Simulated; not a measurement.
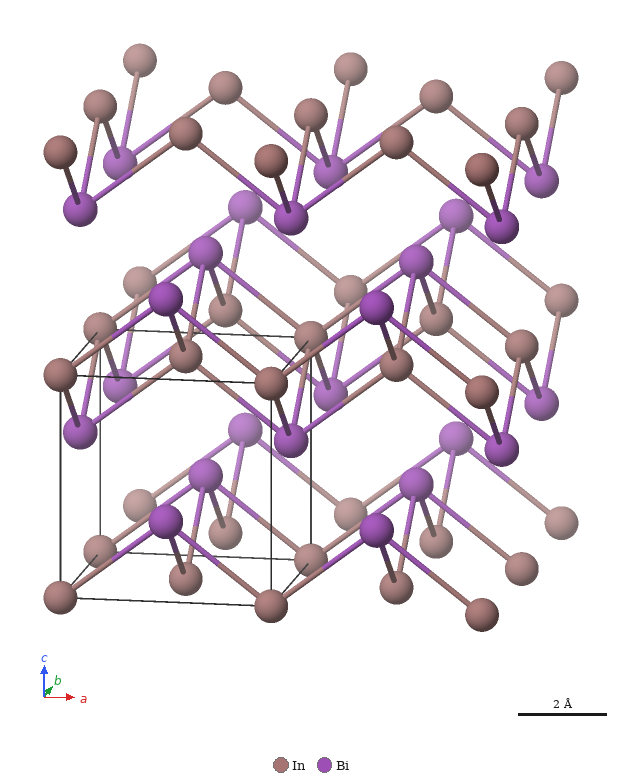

*The input geometry (ball-and-stick view of the cell of the calculation, repeated 2 × 2 × 2, seen slightly off an axis).*

Near neighbours in the crystal (not all of them lie inside the picture): In has 4 Bi at 3.09 Å; Bi has 4 In at 3.09 Å.

**Run report: InBi, geometry relaxation (part 1 of 2)**

- system: InBi (4 atoms in the cell)
- method: DFT, PBE, plane-wave PAW, default files, scalar-relativistic, no spin polarisation

The structure derives from a Materials Project entry. It belongs to a series of runs on one base structure; here: ions relaxed at fixed cell.

The input
```yaml
crystal:
  lattice:
    - [4.9108192, 0.0, 0.0]
    - [0.0, 4.9108192, 0.0]
    - [0.0, 0.0, 5.22228251]
  atoms:
    - { symbol: In, position: [0.5, 0.5, 0.0] }
    - { symbol: In, position: [0.0, 0.0, 0.0] }
    - { symbol: Bi, position: [0.5, 0.0, 0.36001422] }
    - { symbol: Bi, position: [0.0, 0.5, 0.63998578] }
kpoints:
  mp_grid: { grid: [7, 7, 7] }
scf:
  occupations: { method: fermi_dirac, width: 0.05 }
hamiltonian:
  xc: pbe
  pseudopotentials: { kind: paw }
output:
  forces: true
  stress: true
  populations: true
  efg:
    quadrupole_moments_barn: { In: 0.772, Bi: -0.516 }
    contact_densities: true
  write_density: true
  write_potential: true
  elf: true
  volumetric_format: npy
relax:
  f_tol: 0.02
  max_steps: 60
```

Command:
```bash
dft run input.yaml --threads 1 --pin off --max-ram 3072MiB --backend cpu --events-out ev --progress --plain --runs-dir out
```

What the program printed
```
Warning: output.stress: scf.convergence.dr2_threshold = 1e-7 eV (the SCF's general default) is looser than the 4e-10 eV advised for a printed stress (1e-10 eV for each atom of the cell: 4). What an SCF threshold leaves in a stress goes as its square root, and in the free energy as the threshold itself, and one threshold admits the most on a small cell: of the crystals measured, under no hybrid functional and no lock of the moments, on runs that ended without the residual-converged pass, on stresses that held no estimate of that error, the worst erred by over 100 MPa in a component at 1e-7 eV an atom and by under 5 at 1e-10. Every solve of this run answers to scf.convergence.dr2_threshold, and the tensor of one is reported: a single SCF on the reported geometry and on this run's grids (its basis.xc_grid and basis.ecutrho_ratio typed), with scf.convergence.dr2_threshold at 4e-10 eV or tighter, prints it and tightens no other solve. Else set scf.convergence.dr2_threshold to 4e-10 eV or tighter. The threshold is an SCF's pass mark: one that does not reach it within its budget of iterations ends unconverged, or closes short of it on a stop that the run arms, and scf.convergence.dr2_threshold's page says what that costs each kind of run
In, Bi: output.efg is read without spin–orbit coupling, which moves field gradients at and beside such atoms by some per cent and up to a factor of two; PAW files take it under magnetization.noncollinear and magnetization.spin_orbit
Engine: dft, aarch64-unknown-linux-gnu
Pseudopotentials: kind: paw
Pseudopotential: In, paw, valence charge 13, recommended cutoff 420 eV (normal), In.paw
Pseudopotential: Bi, paw, valence charge 15, recommended cutoff 420 eV (normal), Bi.paw
Functional definition: PBE
  parameter kappa = 0.804
  parameter beta = 0.06672455060314922
  exchange = pbe_x(kappa = kappa, mu = beta*pi^2/3)
  correlation = pbe_c(beta = beta)
Crystal: 4 atoms, lattice volume = 125.941 Å³
Basis set: ecut = 420 eV, 2469 PW (Γ), exchange–correlation on 72×72×72 points (8 copies of the dense FFT grid, shifted against one another)
Bands: 34, of which v1, the nominal top of the filled ones, is band 28 counted from 1 (27 counted from 0)
Symmetry: 16 space group operations
Space group: P4/nmm (ITA 129), of the structure as read, at distance tolerance 5.0e-5 Å
k-points: 40 of 343
Non-local potential: In, projectors of the file, l = 0: 2, l = 1: 2, l = 2: 2, l = 3: 2
Non-local potential: Bi, projectors of the file, l = 0: 2, l = 1: 2, l = 2: 2, l = 3: 2
PAW form: soft (Blöchl's): semilocal exchange-correlation on the pseudo side does not see the compensation charge
PAW one-centre angular grid: In, 590 points (default); XC on 64 Gauss nodes
PAW one-centre angular grid: Bi, 590 points (default); XC on 64 Gauss nodes
Initial density: superposition of atomic densities (neutral atoms: chi_scale 0, normalization atom), corrected by the library's trained network
Initial wavefunctions: pseudopotential atomic-orbital guess
Functional: x = pbe(κ = 0.804, μ = 0.2195149727645171), c = pbe(β = 0.06672455060314922)
SCF iter   1: F=—  HF=-35988.790047 eV  |F-HF|=—  |Δ(HF+E_count)|=         —  Δρ=1.37e-3  dr2=8.02e-3  ethr=1.77e-3  ⟨swp⟩=7.2  Hψ=6293  notcnv=0
preconditioner: auto → Kerker (q_TF=auto, 2.384 Å⁻¹)  [metal: Δε(μ)=0.047 eV  Ē_g=17.414 eV  σ=0.050 eV  W_gap=0.22  n_scr=26 (ndim 8)  ℏωp=24.8 eV  f_vac=0.000  D(μ)=1.20/eV (n_scr^D=6)]
SCF iter   2: F=—  HF=-35988.788152 eV  |F-HF|=—  |Δ(HF+E_count)|=   1.90e-3  Δρ=8.57e-4  dr2=3.26e-3  ethr=1.43e-5  ⟨swp⟩=2.0  Hψ=2253  notcnv=0  defer=1
SCF iter   3: F=—  HF=-35988.787625 eV  |F-HF|=—  |Δ(HF+E_count)|=   5.27e-4  Δρ=2.87e-4  dr2=2.32e-4  ethr=5.81e-6  ⟨swp⟩=2.0  Hψ=1536  notcnv=0  defer=1
SCF iter   4: F=—  HF=-35988.787565 eV  |F-HF|=—  |Δ(HF+E_count)|=   6.03e-5  Δρ=1.26e-4  dr2=2.34e-5  ethr=4.15e-7  ⟨swp⟩=2.0  Hψ=1634  notcnv=0  defer=1
iter 5 did not close the SCF: its close was put off for the readings that it lacked (scf_convergence_deferred on its scf_iter line)
SCF iter   5: F=-35988.787565 eV  HF=-35988.787566 eV  |F-HF|=2.97e-7  |Δ(HF+E_count)|=   6.41e-7  Δρ=3.13e-5  dr2=1.81e-6  ethr=4.17e-8  ⟨swp⟩=2.0  Hψ=2447  notcnv=0  defer=1
SCF iter   6: F=-35988.787566 eV  HF=-35988.787566 eV  |F-HF|=1.06e-7  |Δ(HF+E_count)|=   2.03e-7  Δρ=1.29e-5  dr2=2.92e-7  ethr=3.24e-9  ⟨swp⟩=8.0  Hψ=9766  notcnv=0
SCF 1 converged in 6 iterations: F = -35988.787566 eV  dr2 = 2.92e-7
  greatest PAW one-centre occupation: 0.987 electrons in one spin orbital (limit 2), on the Bi atom at site 3 (counted from 0), in its partial waves of l = 2
relax step   1: F+E_penalty+E_count = -35988.78756569 eV  Δ(F+E_penalty+E_count) = +0.000e0 eV  max|allowed force component| = 3.594e-1 eV/Å  Δτ_max = 0.0000 Å  (6 SCF iters, dr2 threshold 1.00e-5 eV, accepted)
Initial density: handed on by an earlier stage of this run
Initial wavefunctions: those handed on with the density
iter 1 solved again at ethr=1.86e-5 eV; its pass at ethr=3.10e-3 eV (dr2=1.04e-2 eV) is discarded
SCF iter   1: F=—  HF=-35988.822848 eV  |F-HF|=—  |Δ(HF+E_count)|=         —  Δρ=3.00e-3  dr2=1.12e-2  ethr=1.86e-5  ⟨swp⟩=2.1  Hψ=5632  notcnv=0  defer=12
preconditioner: auto → Kerker (q_TF=auto, 2.384 Å⁻¹)  [metal: Δε(μ)=0.033 eV  Ē_g=17.301 eV  σ=0.050 eV  W_gap=0.16  n_scr=26 (ndim 8)  ℏωp=24.8 eV  f_vac=0.000  D(μ)=0.90/eV (n_scr^D=0)]
SCF iter   2: F=—  HF=-35988.821012 eV  |F-HF|=—  |Δ(HF+E_count)|=   1.84e-3  Δρ=1.73e-3  dr2=3.36e-3  ethr=1.86e-5  ⟨swp⟩=2.0  Hψ=2315  notcnv=0  defer=12
SCF iter   3: F=—  HF=-35988.820675 eV  |F-HF|=—  |Δ(HF+E_count)|=   3.37e-4  Δρ=3.05e-4  dr2=1.13e-4  ethr=6.00e-6  ⟨swp⟩=2.1  Hψ=2449  notcnv=0  defer=12
SCF iter   4: F=—  HF=-35988.820702 eV  |F-HF|=—  |Δ(HF+E_count)|=   2.72e-5  Δρ=7.53e-5  dr2=1.40e-5  ethr=2.01e-7  ⟨swp⟩=2.0  Hψ=1648  notcnv=0  defer=12
SCF iter   5: F=-35988.820703 eV  HF=-35988.820703 eV  |F-HF|=5.50e-7  |Δ(HF+E_count)|=   1.03e-6  Δρ=2.61e-5  dr2=1.80e-6  ethr=1.44e-8  ⟨swp⟩=10.1  Hψ=11880  notcnv=0
SCF 2 converged in 5 iterations: F = -35988.820703 eV  dr2 = 1.80e-6
relax step   2: F+E_penalty+E_count = -35988.82070276 eV  Δ(F+E_penalty+E_count) = -3.314e-2 eV  max|allowed force component| = 3.154e-2 eV/Å  Δτ_max = 0.1076 Å  (5 SCF iters, dr2 threshold 8.07e-6 eV, accepted)
SCF iter   1: F=—  HF=-35988.821060 eV  |F-HF|=—  |Δ(HF+E_count)|=         —  Δρ=2.40e-4  dr2=7.30e-5  ethr=1.28e-6  ⟨swp⟩=3.5  Hψ=3704  notcnv=0  defer=29
preconditioner: auto → Kerker (q_TF=auto, 2.384 Å⁻¹)  [metal: Δε(μ)=0.034 eV  Ē_g=17.316 eV  σ=0.050 eV  W_gap=0.17  n_scr=26 (ndim 8)  ℏωp=24.8 eV  f_vac=0.000  D(μ)=0.87/eV (n_scr^D=0)]
SCF iter   2: F=—  HF=-35988.821041 eV  |F-HF|=—  |Δ(HF+E_count)|=   1.97e-5  Δρ=1.40e-4  dr2=2.20e-5  ethr=1.30e-7  ⟨swp⟩=1.1  Hψ=1683  notcnv=0  defer=29
SCF iter   3: F=—  HF=-35988.821038 eV  |F-HF|=—  |Δ(HF+E_count)|=   2.27e-6  Δρ=2.08e-5  dr2=3.99e-7  ethr=3.94e-8  ⟨swp⟩=2.1  Hψ=2418  notcnv=0  defer=29
SCF iter   4: F=-35988.821039 eV  HF=-35988.821039 eV  |F-HF|=5.30e-9  |Δ(HF+E_count)|=   1.65e-7  Δρ=5.09e-6  dr2=3.69e-8  ethr=1.79e-10  ⟨swp⟩=9.4  Hψ=9366  notcnv=0
SCF 3 converged in 4 iterations: F = -35988.821039 eV  dr2 = 3.69e-8
relax step   3: F+E_penalty+E_count = -35988.82103851 eV  Δ(F+E_penalty+E_count) = -3.357e-4 eV  max|allowed force component| = 7.062e-3 eV/Å  Δτ_max = 0.0086 Å  (4 SCF iters, accepted)
```

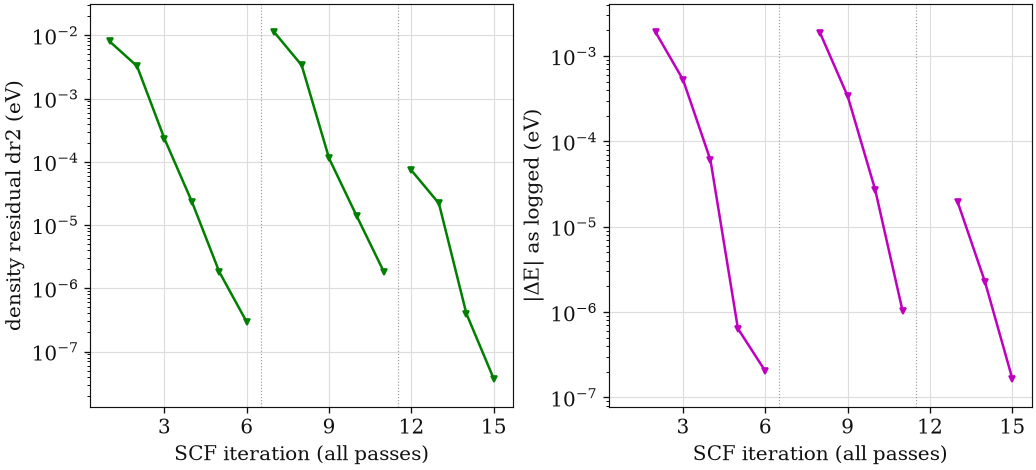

*Convergence of the self-consistent field: density residual dr2 and size of the energy change against the SCF iteration. The dotted lines part the SCF passes of the relaxation: geometry steps, rejected trials and re-solves on a re-selected basis.*

The passes take 6, 5 and 4 iterations.

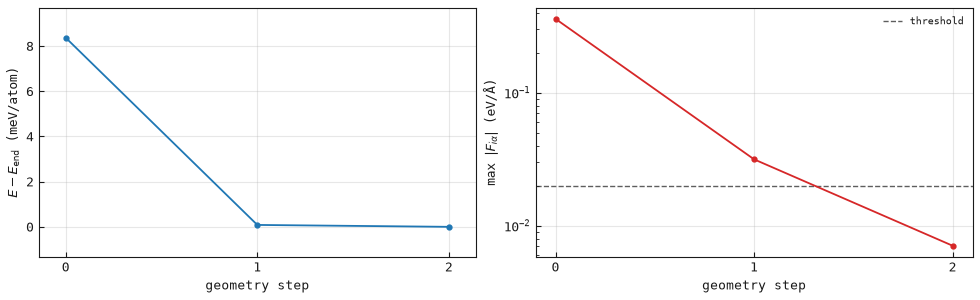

*Progress of the relaxation, step by step (the first geometry is step 0 here and step 1 in the log).*

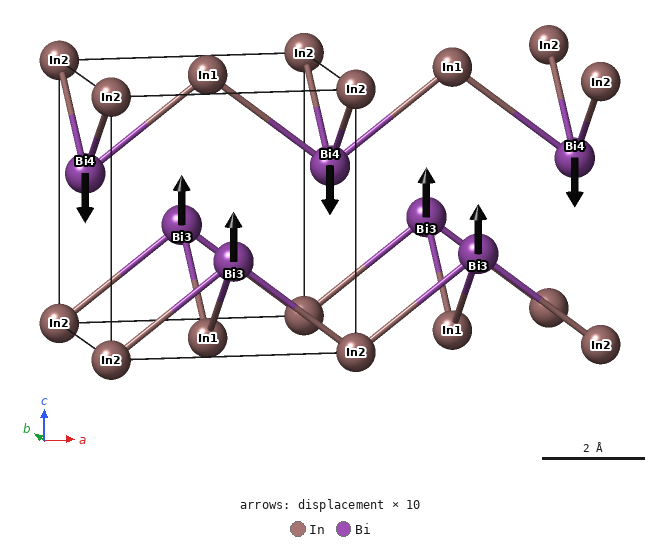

*The starting structure with the displacements as black arrows, magnified 10 times (ball-and-stick view of the cell of the calculation, repeated 2 × 1 × 1, seen slightly off an axis).*

After 2 geometry steps the energy has fallen by 8.4 meV per atom. The largest force component goes from 0.36 to 0.0071 eV/Å. The largest moves, 0.099 Å, are those of Bi3 and Bi4. In stays in place. The lattice vectors keep their values. Among the contacts that change: In1–Bi3 3.093 → 3.154 Å. Among the angles that change: Bi3–In1–Bi3 105.1° → 102.3°, In1–Bi3–In1 105.1° → 102.3°. The space group stays P4/nmm (No. 129). (Atoms are counted from 1 in the order of the input.)

```
NSCF: frozen V_eff on 40 k-points
the band table was solved once a step of the walk had ended and its energy, with any forces and stress, was formed, with the checks that follow a solve (5961 applications of the Hamiltonian). They found nothing against the state; the energy, forces and stress were not computed again (output.eigenvalues in the input reference)
SCF converged after 4 iterations
Free energy (F): -35988.821039 eV
Harris-Foulkes:  -35988.821039 eV  (|F-HF|=5.30e-9)
Internal energy: -35988.813482 eV  (E = F + TS)
E sigma→0 (E₀):  -35988.817260 eV
Entropy (-TS):   -0.007556 eV (-1.889 meV/atom)
Fermi energy:    9.551631 eV
--- Per-component energies (eV) ---
  E_band       = -284.168169
  E_kinetic    = 1086.425749
  E_local      = -5350.687494  (includes V_loc(G=0)·N_el)
  E_nonlocal   = 1851.306060
  E_hartree    = 1893.719754
  E_xc         = -733.281235
  E_vxc        = -486.854800  (∫ρ·V_xc dr)
  E_paw        = -29631.697830  (= ΣΔE_a)
  E_vpaw       = -1171.791593  (= ΣTr[D̂ρ^β])
  E_aug_tail   = -0.000804  (compensation charges beyond the density's cutoff)
  E_ewald      = -5104.597682
  E_smearing   = -0.007556  (= −TS)
  E_closure    = -0.000000  (closes the sum)
  Σ components = -35988.821039   (vs F -35988.821039, Δ=0.00e0)
--- Forces (eV/Å), atoms counted from 1 ---
  atom   1  In     0.00000000     0.00000000    -0.00000000
  atom   2  In     0.00000000     0.00000000     0.00000000
  atom   3  Bi     0.00000000     0.00000000    -0.00706213
  atom   4  Bi     0.00000000     0.00000000     0.00706213
  max |Σ_I F_I| component: 6.07e-18 eV/Å
--- Stress (GPa, compression-positive) ---
        0.230835       0.000000       0.000000
        0.000000       0.230835       0.000000
        0.000000       0.000000      -0.387435
  P = ⅓ Tr σ = 0.0247 GPa (0.247 kbar)
```

Run time: the run behind this (4 atoms in its input) took 38 s of wall time on one thread of Arm Neoverse V1, with a peak memory of 0.52 GiB. The host was shared with other jobs. The program was a development build.
